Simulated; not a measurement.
## Single-point calculation, with input and output: EuNiSi$_{2}$ (part 1 of 3)

The run: single-point calculation of EuNiSi$_{2}$ (Cmcm, 8 atoms in the cell). Method and program: DFT r2SCAN, scalar-relativistic, plane waves, PAW, spin-polarised.

The structure derives from a Materials Project entry. Figures and captions count atoms from 1; the log counts them from 0 in places.

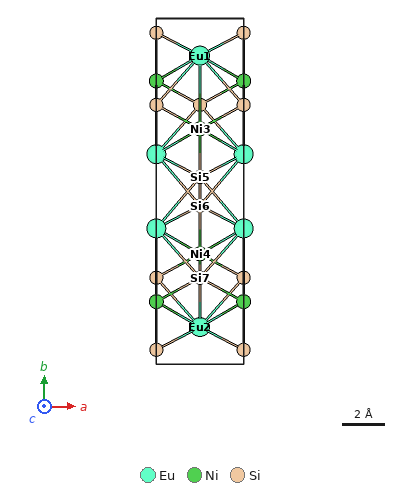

Figure 1. The structure (ball-and-stick view of the cell 2 times as large as that of the calculation, set on its symmetry axes, along the c axis; atoms are numbered from 1 in the order of the input). An atom can appear more than once, as a periodic image.

**Summary**

```tsv
quantity	value
outcome	converged
space group (tolerance 0.01 Å)	Cmcm (63)
electrons treated	86
free energy	−31812.7500 eV
Fermi energy	12.308 eV
gap on the k-point mesh	none (metallic)
net moment of the cell	13.60 μB
integrated absolute moment	13.88 μB
pressure	−1.63 GPa
largest force (length of the vector)	0.078 eV/Å
hardware	8 threads of Intel Xeon @ 2.50GHz (Skylake/Cascade Lake), 32 GiB of memory available, shared host
wall time	23 s (CPU time 2.7 min)
peak memory	1.4 GiB
```

**Remarks**

The electronic state found may not be the lowest one. The program warns: the state was not tested for a lower one.

**Input**
```yaml
crystal:
  lattice:
    - [2.09108572, -8.28354047, 0.0]
    - [2.09108572, 8.28354047, 0.0]
    - [0.0, 0.0, 4.02766345]
  atoms:
    - { symbol: Eu, position: [0.60736436, 0.39263564, 0.75], spin: 7.0 }
    - { symbol: Eu, position: [0.39263564, 0.60736436, 0.25], spin: 7.0 }
    - { symbol: Ni, position: [0.81915678, 0.18084322, 0.75], spin: 0.8 }
    - { symbol: Ni, position: [0.18084322, 0.81915678, 0.25], spin: 0.8 }
    - { symbol: Si, position: [0.95852528, 0.04147472, 0.75] }
    - { symbol: Si, position: [0.04147472, 0.95852528, 0.25] }
    - { symbol: Si, position: [0.25008689, 0.74991311, 0.75] }
    - { symbol: Si, position: [0.74991311, 0.25008689, 0.25] }
basis:
  ecutwfc: 500
kpoints:
  mp_grid: { grid: [4, 4, 4] }
hamiltonian:
  xc: r2scan
scf:
  occupations: { method: gaussian, width: 0.1 }
  lower_state_search: "off"
output:
  forces: true
  stress: true
  eigenvalues: true
  populations: true
  hubbard: { sites: [{ species: Eu, l: f }] }
magnetization:
  spin_polarized: true
```

Launch command:
```bash
dft run input.yaml --threads 8 --pin off --max-ram 14336MiB --backend cpu --events-out ev --progress --plain --runs-dir out
```

**Output**
```
basis.fft_grid_basis auto: the FFT boxes are laid along the combinations [[1, 1, 0], [0, 1, 0], [0, 0, 1]] of the cell's own vectors, 4.182, 8.543 and 4.028 Å long. The dense box has 32×64×30 points. Along the cell's own vectors, as sized, it would have 64×64×30, 2.00 times as many. Of the 8 symmetry operations that the crystal satisfies within crystal.symmetry.tolerance (time reversal apart; of a slab, those that keep its plane) the dense box along the cell's own vectors carries 8, and the one as laid loses 4 of those. basis.fft_grid_basis: typed keeps the cell's own vectors: state it where this run's energies or levels are differenced outside the engine with another run's, or held beside a run that keeps those vectors.
Eu: projections on atomic orbitals take those of the free atom [Kr 4d10] 4f7 5s2 5p6 5d0 6s2, of charge +0.00 (hamiltonian.pseudopotentials.projection_atoms); the dataset's partial waves leave at most 1.0e-3 of an orbital's norm unspanned inside its sphere
Engine: dft, x86_64-unknown-linux-gnu
Pseudopotentials: kind: paw
Pseudopotential: Eu, paw, valence charge 17, recommended cutoff 500 eV (meta_gga), Eu.paw
Pseudopotential: Ni, paw, valence charge 18, recommended cutoff 500 eV (meta_gga), Ni.paw
Pseudopotential: Si, paw, valence charge 4, recommended cutoff 500 eV (meta_gga), Si.paw
Functional definition: r2SCAN
  parameter k0 = 0.174
  parameter k1 = 0.065
  parameter a1 = 4.9479
  exchange = r2scan_x(k0 = k0, k1 = k1, a1 = a1)
  correlation = r2scan_c
Crystal: 8 atoms, lattice volume = 139.531 Å³
Basis set: ecut = 500 eV, 3555 PW (Γ), FFT grids on a1+a2, a2, a3, exchange–correlation on 128×256×120 points (64 copies of the dense FFT grid, shifted against one another)
Bands: 61, of which v1, the nominal top of the filled ones, is band 43 counted from 1 (42 counted from 0)
Symmetry: 8 space group operations
Space group: Cmcm (ITA 63), of the structure as read, at distance tolerance 5.2e-5 Å
Magnetic group: BNS 63.457 (UNI 555), of the structure as read, at distance tolerance 5.2e-5 Å
k-points: 21 of 64
Non-local potential: Eu, projectors of the file, l = 0: 3, l = 1: 2, l = 2: 2, l = 3: 3
Non-local potential: Ni, projectors of the file, l = 0: 3, l = 1: 2, l = 2: 3, l = 3: 1
Non-local potential: Si, projectors of the file, l = 0: 2, l = 1: 2, l = 2: 2
PAW form: soft (Blöchl's): semilocal exchange-correlation on the pseudo side does not see the compensation charge
PAW frozen core: Eu, regenerated for the run's functional (the file was generated under x = pbe(κ = 0.804, μ = 0.2195149727645171), c = pbe(β = 0.06672455060314922))
PAW frozen core: Ni, regenerated for the run's functional (the file was generated under x = pbe(κ = 0.804, μ = 0.2195149727645171), c = pbe(β = 0.06672455060314922))
PAW frozen core: Si, regenerated for the run's functional (the file was generated under x = pbe(κ = 0.804, μ = 0.2195149727645171), c = pbe(β = 0.06672455060314922))
PAW one-centre angular grid: Eu, 2702 points (default); XC on 160 Gauss nodes
PAW one-centre angular grid: Ni, 590 points (default); XC on 160 Gauss nodes
PAW one-centre angular grid: Si, 302 points (default); XC on 160 Gauss nodes
Initial density: superposition of atomic densities (chi_scale 0.1, normalization cell)
Starting moments: Σ|m| = 15.6 μB on 4 of 8 sites
Initial wavefunctions: pseudopotential atomic-orbital guess
Functional: x = r2scan, c = r2scan; τ floored in thin density (d = 2e-4 eV/Å³)
```
